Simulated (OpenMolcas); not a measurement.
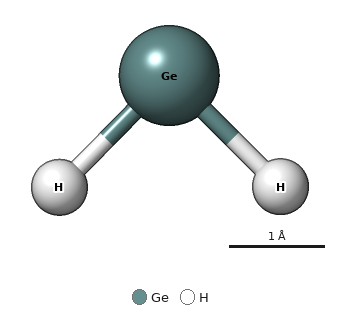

Figure 1. The starting structure (ball-and-stick view, seen on its broad side). Sticks mark near contacts. Bond lengths as drawn: Ge–H 1.65 to 1.66 Å.

**Run report: GeH₂ (charge +1), geometry relaxation (part 1 of 4)**

- system: GeH₂, charge +1, multiplicity 2
- method: SVWN/STO-3G, UKS, PCM solvent methanol (OpenMolcas 26.06)

The atoms were displaced at random from an optimised geometry.

### Input
```
&gateway
coord=input.xyz
basis=STO-3G
group=NoSym
rf-input
PCM-Model
Solvent=methanol
End of RF-Input
>>> EXPORT MOLCAS_MAXITER=50
>>> Do While
&seward
&scf
uhf
charge=1
spin=2
ksdft=SVWN
prorbitals=0
&slapaf
>>> EndDo
```

### File input.xyz
```
3

Ge    -0.626373     0.434371    -0.242122
H      0.808425     0.758185     0.519818
H     -0.203861    -1.156988    -0.333191
```

Hardware: 1 thread of Arm Neoverse V2, 24 GiB of memory available, shared host.

Run as:
```bash
export MOLCAS_MEM=1860
pymolcas test.inp > test.log
```

### Log
```
--- Start Module: gateway ---

                                              &GATEWAY

                       available to each process: 1.9 GB of memory, 1 thread

++    Symmetry information:
      ---------------------

                    Character Table for C1

                             E
                    a        1  x, y, xy, Rz, z, xz, Ry, yz, Rx, I
--

++    Basis set information:
      ----------------------

      Basis set label: GE.STO-3G.........

      Electronic valence basis set:
      ------------------
      Associated Effective Charge  32.000000 au
      Associated Actual Charge     32.000000 au
      Nuclear Model: Point charge

      Shell  nPrim  nBasis  Cartesian Spherical Contaminant
         s      12       4        X
         p       9       3        X
         d       3       1                 X

      Basis set label: H.STO-3G.........

      Electronic valence basis set:
      ------------------
      Associated Effective Charge   1.000000 au
      Associated Actual Charge      1.000000 au
      Nuclear Model: Point charge

      Shell  nPrim  nBasis  Cartesian Spherical Contaminant
         s       3       1        X
--

++    Molecular structure info:
      -------------------------

                    ************************************************
                    **** Cartesian Coordinates / bohr, angstrom ****
                    ************************************************

     Center  Label                x              y              z                     x              y              z
        1      GE1             -1.183673       0.820842      -0.457544             -0.626373       0.434371      -0.242122
        2      H2               1.527702       1.432762       0.982314              0.808425       0.758185       0.519818
        3      H3              -0.385241      -2.186390      -0.629640             -0.203861      -1.156988      -0.333191

                    ***************************************
                    *    InterNuclear Distances / bohr    *
                    ***************************************

               1 GE1           2 H2            3 H3
    1 GE1      0.000000
    2 H2       3.130366        0.000000
    3 H3       3.116177        4.399547        0.000000

                    *******************************************
                    *    InterNuclear Distances / angstrom    *
                    *******************************************

               1 GE1           2 H2            3 H3
    1 GE1      0.000000
    2 H2       1.656518        0.000000
    3 H3       1.649010        2.328140        0.000000
--

            Nuclear Potential Energy             20.71873556 au

--- Stop Module: gateway /rc=_RC_ALL_IS_WELL_ ---

>>> EXPORT MOLCAS_MAXITER = 50

--- Start Module: seward ---

                                              &SEWARD

                       available to each process: 1.9 GB of memory, 1 thread

               SEWARD will generate:
                  Multipole Moment integrals up to order  2
                  Kinetic Energy integrals
                  Nuclear Attraction integrals (point charge)
                  One-Electron Hamiltonian integrals
                  Velocity integrals
                  Reaction Field integrals (PCM)
                  Orbital angular momentum around ( -1.1371   0.7891  -0.4407 )
                  Velocity quadrupole around ( -1.1371   0.7891  -0.4407 )
                  Two-Electron Repulsion integrals

                   Integrals are discarded if absolute value <: 1.00E-14
                   Integral cutoff threshold is set to       <: 1.00E-16

            Nuclear Potential Energy             20.71873556 au

      Basis set specifications :
      Symmetry species         a
      Basis functions           20

--- Stop Module: seward /rc=_RC_ALL_IS_WELL_ ---

--- Start Module: scf ---

                                                &SCF

                       available to each process: 1.9 GB of memory, 1 thread

++    Input section:
      --------------

      Header of the integral files:

      Cartesian coordinates in angstrom:
      -----------------------------------------------------
      No.  Label        X            Y            Z
      -----------------------------------------------------
       1   GE1       -0.62637300   0.43437100  -0.24212200
       2   H2         0.80842500   0.75818500   0.51981800
       3   H3        -0.20386100  -1.15698800  -0.33319100
      -----------------------------------------------------
      Nuclear repulsion energy =   20.71873556
--

++    Orbital specifications:
      -----------------------

      Symmetry species               1
                                     a
      Frozen orbitals                0
      Start temperature = 0.500
      End temperature   = 0.010
      Temperature Factor= 0.460
      Deleted orbitals               0
      Total number of orbitals      20
      Number of basis functions     20
--

      Molecular charge                           1.000

      Polarizable Continuum Model (PCM) activated
      Solvent: methanol
      Version: Dielectric
      Average area for surface element on the cavity boundary: 0.4000 angstrom^2
      Minimum radius for added spheres: 0.2000 angstrom
      Calculation type: equilibrium

      Numerical integration parameters
      --------------------------------
      Radial quadrature type:                         MHL
      Size of radial grid:                            75
      Lebedev angular grid:                           29
      Angular grid pruned with the crowding factor:  3.00E+00
                                 and fading factor:  6.00E+00
      Screening threshold for integral computation:   1.00E-11
      Radial quadrature accuracy:                     1.00E-25
      Maximum batch size:                             128
      AO values are stored on disk
      The same grid will be used for all iterations.

      DFT functional specifications
      -----------------------------
      Using Libxc version: 6.2.2
      Please cite the following reference:
      S. Lehtola, C. Steigemann, M. J.T. Oliveira, and M. A.L. Marques.,  SoftwareX 7, 1–5 (2018) doi:10.1016/j.softx.2017.11.002

      * Slater exchange
        - P. A. M. Dirac.,  Math. Proc. Cambridge Philos. Soc. 26, 376 (1930) doi:10.1017/S0305004100016108
        - F. Bloch.,  Z. Phys. 57, 545 (1929) doi:10.1007/BF01340281
      * Vosko, Wilk & Nusair (VWN5_RPA)

++    Optimization specifications:
      ----------------------------

      SCF Algorithm: Conventional USCF
      D(i)-D(i-1) density differences are used
      Number of density matrices in core                 5
      Maximum number of NDDO SCF iterations            400
      Maximum number of HF SCF iterations              400
      Threshold for SCF energy change             1.00E-09
      Threshold for density matrix                1.00E-04
      Threshold for Fock matrix                   1.50E-04
      Threshold for linear dependence             1.00E-09
      Threshold at which DIIS is turned on        1.50E-01
      Maximum depth in the DIIS procedure                5
      Maximum depth in the BFGS Hessian update          30
      Threshold at which QNR/C2DIIS is turned on  7.50E-02
      Threshold for Norm(delta) (QNR/C2DIIS)      1.00E-03
      All orbitals punched on: UHFORB
--

      Input vectors read from INPORB
      Orbital file label: *Guess orbitals

++ Convergence information
                               UHF SVWN       iterations: Energy and convergence statistics

Iter     Tot. SVWN       One-elec.       Two-elec.     Energy      Max Dij or  Max Fij      DNorm      TNorm      AccCon     Time
         Energy          Energy          Energy        Change      Delta Norm                                                in Sec.

 The total and one-electron energies are shifted by a value of      2000. a.u.

   1   -50.046065001  -737.838836441   781.441500613   0.00E+00    1.37E-01*   5.37E+00*    9.70E+00   2.38E+02   None         0.
   2   -50.645334492  -757.376443498   800.379838180  -5.99E-01*   1.81E-01*   1.09E-01*    1.93E+00   2.41E+02   EDIIS        0.
   3   -50.596271342  -732.616239687   775.668697518   4.91E-02*   1.42E-02*   1.50E-01*    1.44E+00   2.38E+02   EDIIS        0.
   4   -51.128597735  -770.720445778   813.240577216  -5.32E-01*   3.37E-01*   7.76E-02*    1.57E+00   2.43E+02   EDIIS        0.
   5   -48.242719572  -681.963112744   727.369122345   2.89E+00*   5.25E-01*   2.48E-02*    2.80E+00   2.31E+02   EDIIS        0.
   6   -50.878903225  -734.538778993   777.308604941  -2.64E+00*   7.53E-02*   3.93E-02*    1.71E+00   2.38E+02   EDIIS        0.
   7   -51.241253206  -766.079116624   808.486592591  -3.62E-01*   1.02E-01*   4.23E-02*    1.31E+00   2.42E+02   EDIIS        0.
   8   -51.024908304  -740.818692230   783.442513099   2.16E-01*   5.23E-01*   8.31E-03*    2.17E+00   2.39E+02   EDIIS        0.
   9   -51.241647591  -759.200388079   801.607469662  -2.17E-01*   7.63E-02*   1.50E-02*    8.80E-01   2.41E+02   EDIIS        0.
  10   -51.247841506  -764.419324148   806.820211815  -6.19E-03*   1.22E-01*   7.89E-03*    1.78E-01   2.42E+02   EDIIS        0.

       Fermi aufbau procedure completed!
      nOcc(alpha)=   17
      nOcc(beta) =   16

  11   -51.248134460  -761.761604918   804.162199631  -2.93E-04*   7.40E-02*   2.68E-03*    2.07E-01   2.41E+02   c2DIIS       0.
  12   -51.248676108  -762.241357590   804.641410655  -5.42E-04*   2.91E-01*   8.69E-03*    1.10E-01   2.41E+02   QNRc2DIIS    0.
  13   -51.245983024  -765.315274260   807.718020409   2.69E-03*   1.92E-01*   2.02E-02*    4.19E-01   2.42E+02   QNRc2DIIS    0.
  14   -51.248927377  -763.259094453   805.658896250  -2.94E-03*   2.30E-02*   3.06E-03*    2.81E-01   2.42E+02   QNRc2DIIS    0.
  15   -51.248935417  -763.233945813   805.633739569  -8.04E-06*   2.74E-02*   2.79E-03*    3.25E-02   2.42E+02   QNRc2DIIS    0.
  16   -51.248970320  -763.076181628   805.475940481  -3.49E-05*   9.38E-03*   9.49E-04*    3.94E-02   2.42E+02   QNRc2DIIS    0.
  17   -51.248973285  -763.061010756   805.460766644  -2.97E-06*   1.84E-02*   7.73E-04*    1.35E-02   2.42E+02   QNRc2DIIS    0.
  18   -51.248976809  -762.987338876   805.387091240  -3.52E-06*   2.87E-03*   8.03E-05     2.65E-02   2.42E+02   QNRc2DIIS    0.
  19   -51.248976869  -762.993715565   805.393467869  -6.03E-08*   2.20E-04    6.21E-06     4.12E-03   2.42E+02   QNRc2DIIS    0.
  20   -51.248976869  -762.994518567   805.394270870  -3.02E-10    4.01E-05    4.04E-06     3.17E-04   2.42E+02   QNRc2DIIS    0.

       Convergence after  20 Iterations
--

 *****************************************************************************************************************************
 *                                             SCF/KS-DFT Program, Final results                                             *
 *                                                       Final Results                                                       *
 *****************************************************************************************************************************

::    Total KS-DFT energy                           -2051.2489768695
      One-electron energy                           -2762.9945185669
      Two-electron energy                             805.3942708705
      Nuclear repulsion energy                        -93.6487291730
      Kinetic energy (interpolated)                  2049.2394496520
      Virial theorem                                    1.0009806210
      Total spin, S(S+1)                                0.7503753461
      Total spin, S                                     0.5001876554
      Max non-diagonal density matrix element           0.0000270057
      Max non-diagonal Fock matrix element              0.0000021701

      No orbitals printed
      No orbitals printed

++    Molecular charges:
      ------------------

      Mulliken charges per centre
      ---------------------------

                            GE1                     H2                      H3
                     alpha        beta       alpha        beta       alpha        beta
      Total       16.0098     15.1935      0.4950      0.4025      0.4952      0.4040
      Total             31.2033                  0.8975                  0.8992

      Charge            0.7967                  0.1025                  0.1008

      Total electronic charge=   33.000000

      Total            charge=    1.000000
--

++    Molecular orbitals:
      -------------------

      Title: Natural orbitals

      Molecular orbitals for symmetry species 1: a

          Orbital            1         2         3         4         5         6         7         8         9        10
          Energy         -391.9622  -47.4553  -43.3330  -43.3232  -43.3206   -5.4547   -3.7613   -3.7335   -3.7245   -0.3645
          Occ. No.          2.0000    2.0000    2.0000    2.0000    2.0000    2.0000    2.0000    2.0000    2.0000    2.0000

        1 GE1    1s         0.9932   -0.4426   -0.0000   -0.0004   -0.0000    0.1651   -0.0000   -0.0011    0.0000    0.0077
        2 GE1    2s         0.0167    1.0596    0.0000    0.0010    0.0001   -0.4761    0.0000    0.0033   -0.0001   -0.0219
        3 GE1    3s         0.0004   -0.0137   -0.0000   -0.0007   -0.0000    0.0196    0.0000    0.0404   -0.0012   -0.1599
        4 GE1    4s        -0.0022    0.0787    0.0000    0.0002    0.0000    1.0594   -0.0000   -0.0077    0.0001    0.0633
        5 GE1    2px        0.0000   -0.0008   -0.4298    0.7676    0.4592    0.0002   -0.1626   -0.2913    0.1700   -0.0116
        6 GE1    3px        0.0000   -0.0015    0.0010   -0.0022   -0.0013    0.0024    0.0294    0.0626   -0.0345   -0.0857
        7 GE1    4px       -0.0000    0.0002   -0.0095    0.0169    0.0101   -0.0005    0.4524    0.8106   -0.4733    0.0369
        8 GE1    2py       -0.0000    0.0005   -0.1644   -0.5686    0.7966   -0.0001   -0.0622    0.2111    0.3029    0.0304
        9 GE1    3py       -0.0000    0.0011    0.0004    0.0016   -0.0022   -0.0021    0.0113   -0.0447   -0.0606    0.2558
       10 GE1    4py        0.0000   -0.0002   -0.0036   -0.0125    0.0175    0.0004    0.1731   -0.5875   -0.8431   -0.0971
       11 GE1    2pz        0.0000   -0.0003    0.8793    0.2689    0.3735    0.0001    0.3326   -0.1029    0.1398    0.0000
       12 GE1    3pz        0.0000   -0.0006   -0.0021   -0.0008   -0.0010    0.0008   -0.0602    0.0223   -0.0282    0.0059
       13 GE1    4pz       -0.0000    0.0001    0.0194    0.0059    0.0082   -0.0002   -0.9256    0.2864   -0.3890   -0.0001
       14 GE1    3d2-      -0.0000    0.0000   -0.0002    0.0000   -0.0001    0.0004    0.0005   -0.0016   -0.0155    0.0552
       15 GE1    3d1-       0.0000    0.0000    0.0012    0.0000   -0.0000    0.0017   -0.0027   -0.0047   -0.0014   -0.2198
       16 GE1    3d0       -0.0000   -0.0000   -0.0011   -0.0001   -0.0000   -0.0030    0.0024    0.0080   -0.0067    0.5245
       17 GE1    3d1+       0.0000    0.0001   -0.0014    0.0001   -0.0001    0.0031    0.0031   -0.0086   -0.0153   -0.5228
       18 GE1    3d2+      -0.0000   -0.0000    0.0011   -0.0000   -0.0002   -0.0008   -0.0023    0.0019   -0.0294    0.1143
       19 H2     1s        -0.0001    0.0030    0.0000    0.0007    0.0006   -0.0095   -0.0000   -0.0100    0.0052   -0.1025
       20 H3     1s        -0.0001    0.0030   -0.0000    0.0007   -0.0006   -0.0091    0.0000   -0.0110   -0.0050   -0.3696

          Orbital           11        12        13        14        15        16        17        18        19        20
          Energy           -0.3330   -0.2869   -0.2715   -0.2918   -0.2903   -0.4804   -0.2739    0.1411    0.0595   -0.1924
          Occ. No.          2.0000    2.0000    2.0000    2.0000    1.9999    1.9999    1.0000    0.0001    0.0001    0.0000

        1 GE1    1s         0.0017    0.0000    0.0031   -0.0000    0.0002   -0.0268    0.0144    0.0137    0.0003   -0.0000
        2 GE1    2s        -0.0047   -0.0000   -0.0092    0.0000   -0.0007    0.0792   -0.0442   -0.0444   -0.0011    0.0000
        3 GE1    3s        -0.0314   -0.0002   -0.0952    0.0000   -0.0091    0.8198   -0.5149   -0.6654   -0.0180    0.0000
        4 GE1    4s         0.0143    0.0001    0.0220   -0.0000    0.0017   -0.1981    0.0965    0.0750    0.0016    0.0000
        5 GE1    2px       -0.0336   -0.0000    0.0020   -0.0006    0.0034    0.0173    0.0549   -0.0556    0.0321   -0.0417
        6 GE1    3px       -0.2906   -0.0003    0.0210   -0.0048   -0.0431    0.0455    0.5359   -0.7381    0.4048   -0.4432
        7 GE1    4px        0.1072    0.0001   -0.0065   -0.0010   -0.0080   -0.0504   -0.1766    0.1803   -0.1039    0.1341
        8 GE1    2py       -0.0484   -0.0000   -0.0018   -0.0003    0.0059   -0.0099   -0.0374    0.0361    0.0643   -0.0160
        9 GE1    3py       -0.4290   -0.0002   -0.0184   -0.0019   -0.0944   -0.0161   -0.3642    0.4829    0.8164   -0.1701
       10 GE1    4py        0.1547    0.0001    0.0059   -0.0003   -0.0129    0.0282    0.1201   -0.1172   -0.2081    0.0515
       11 GE1    2pz       -0.0255    0.0001    0.0006    0.0012    0.0028    0.0066    0.0199   -0.0204    0.0278    0.0852
       12 GE1    3pz       -0.2223    0.0008    0.0068    0.0098   -0.0387    0.0192    0.1938   -0.2704    0.3514    0.9060
       13 GE1    4pz        0.0813   -0.0002   -0.0021    0.0022   -0.0063   -0.0194   -0.0639    0.0662   -0.0899   -0.2742
       14 GE1    3d2-       0.0580    0.4296   -0.7887    0.0903    0.4105   -0.0226    0.0681    0.0101    0.0698   -0.0014
       15 GE1    3d1-      -0.0681   -0.6862   -0.4327   -0.5068    0.0402   -0.1570   -0.0717   -0.0231    0.0055    0.0059
       16 GE1    3d0        0.1909   -0.5478   -0.0916    0.4543    0.1702    0.2919    0.2337    0.0607    0.0319   -0.0043
       17 GE1    3d1+      -0.1393   -0.2072    0.1151    0.5834    0.4125   -0.2788   -0.2333   -0.0612    0.0670   -0.0060
       18 GE1    3d2+       0.1049    0.0388    0.4003   -0.4338    0.7714    0.1096    0.0289    0.0104    0.1318    0.0044
       19 H2     1s        -0.4873    0.0000    0.0071   -0.0002    0.1399    0.1230    0.2717    0.8092   -0.6605    0.0004
       20 H3     1s         0.3450    0.0000    0.0120    0.0002   -0.1366    0.0976    0.2687    0.7820    0.6996   -0.0006
--

++    Molecular properties:
      ---------------------

      Charge (e):
                      =    1.0000
      Dipole Moment (debye):
      Origin of the operator (angstrom)=   -0.6017    0.4175   -0.2332
                   X=  6.2281E-01               Y= -4.1773E-01               Z=  2.2598E-01           Total=  7.8324E-01
      Center of Charge (angstrom)
                     X=   -0.47205674               Y=    0.33058025               Z=   -0.18616991
      Quadrupole Moment (debye*angstrom):
      Origin of the operator (angstrom)=   -0.6017    0.4175   -0.2332
                  XX= -1.3328E+01              XY= -3.6487E-01              XZ= -3.9777E-01              YY= -1.4022E+01
                  YZ= -4.3438E-01              ZZ= -1.2930E+01
      In traceless form (debye*angstrom)
                  XX=  1.4758E-01              XY= -5.4731E-01              XZ= -5.9665E-01              YY= -8.9324E-01
                  YZ= -6.5158E-01              ZZ=  7.4565E-01
--

--- Stop Module: scf /rc=_RC_ALL_IS_WELL_ ---
--- Module scf spent 2 seconds ---
```

Timing: the OpenMolcas run behind this (3 atoms in its input) needed 15 s of wall time on one thread of Arm Neoverse V2. The machine was shared, so the time is rough.
